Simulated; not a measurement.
# Reflection and absorption of GeS

GeS in the orthorhombic space group Pnma; a = 10.332 Å, b = 3.665 Å and c = 4.161 Å. The program computed the response with PBEsol, for independent particles, on a mesh of 4 × 8 × 8 k-points with the bands interpolated in between, with Gaussian lines of 0.17 eV full width. The curves follow from the dielectric function for the field along the crystal's 3.66 Å period.

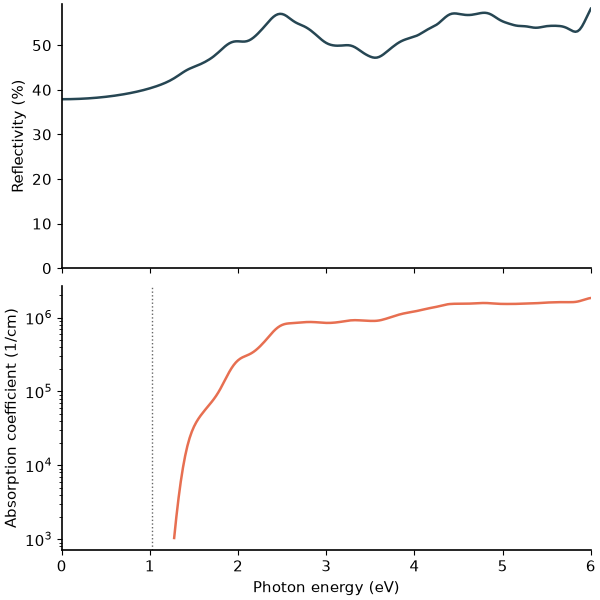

At normal incidence a surface in air reflects 37.9 % of light far below the gap, as long as the ions hold still. The dotted line marks the smallest vertical gap, 1.02 eV. The absorption curve is drawn from 1.3 eV on, since nearer the gap the width of the lines shapes it. At 2.5 eV the coefficient is 800000 per cm, so the intensity falls to 1/e within 12.6 nm.

Local fields are left out. The gap of PBEsol is as a rule too small: direct transitions that show just above it here may need more energy in the real crystal.

Cost of the run (SCF, optical response and bands, PBEsol, GeS, 8 atoms, k-mesh 3×6×6, cutoff 420 eV, dense mesh 4×8×8): 1.8 min of wall time on 4 threads of Arm Neoverse V1, shared host.
